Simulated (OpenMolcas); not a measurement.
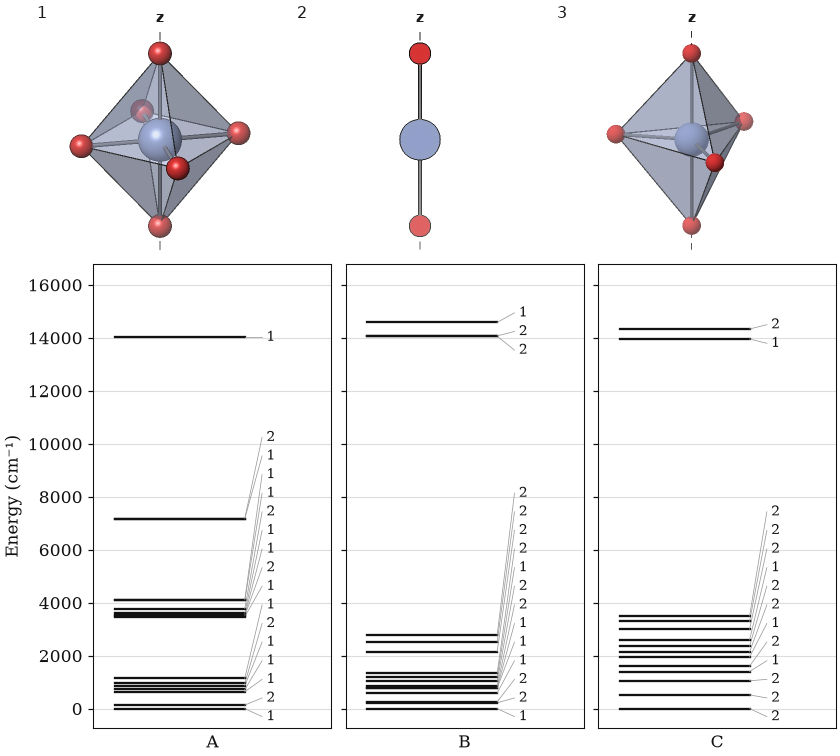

Cr⁴⁺ (3d²) among point charges in three arrangements (top) and its lowest levels in each (bottom, numbers are degeneracies). Level of the calculation: state-averaged SS-CASPT2, IPEA shift 0.25, imaginary shift 0.1 hartree, closed shells 3s 3p correlated, active space 2 electrons in the shell 3d, basis ANO-RCC-VDZP, DKH2 scalar Hamiltonian, spin-orbit coupling by RASSI with atomic mean-field integrals (OpenMolcas).

(1) 6 point charges of −1.43 e at 1.83 Å, arranged as: tetragonal octahedron (D4h), axial distortion 1.15
(2) 2 point charges of −1 e at 2.14 Å, arranged as: linear (D∞h)
(3) 5 point charges of −1.5 e at 2.25 Å, arranged as: trigonal bipyramid (D3h), axial distortion 1.17

Match the level schemes to the arrangements.

A is (1). The ground level is A₁, non-degenerate, 100 % from states of spin multiplicity 3. The next level lies at 135 cm⁻¹ (E). B is (3). The ground level is A₁, non-degenerate, 100 % from states of spin multiplicity 3. The next level lies at 222 cm⁻¹ (E). C is (2). The ground level is doubly degenerate, 100 % from states of spin multiplicity 3. Its principal g values are 0.00, 0.00 and 2.02, easy-axis. The next level lies at 519 cm⁻¹.

Known limits: point charges lack covalency, field too small at true ligand charges.

Run times: 3 timed runs behind this took 1.8 to 2.3 s of wall time each, on one thread of Arm Neoverse V1. Launch command: `OMP_NUM_THREADS=1 MOLCAS_MEM=1689 MOLCAS_PROJECT=a pymolcas a.inp > a.log`. The hosts were shared with other jobs, which can slow a run.
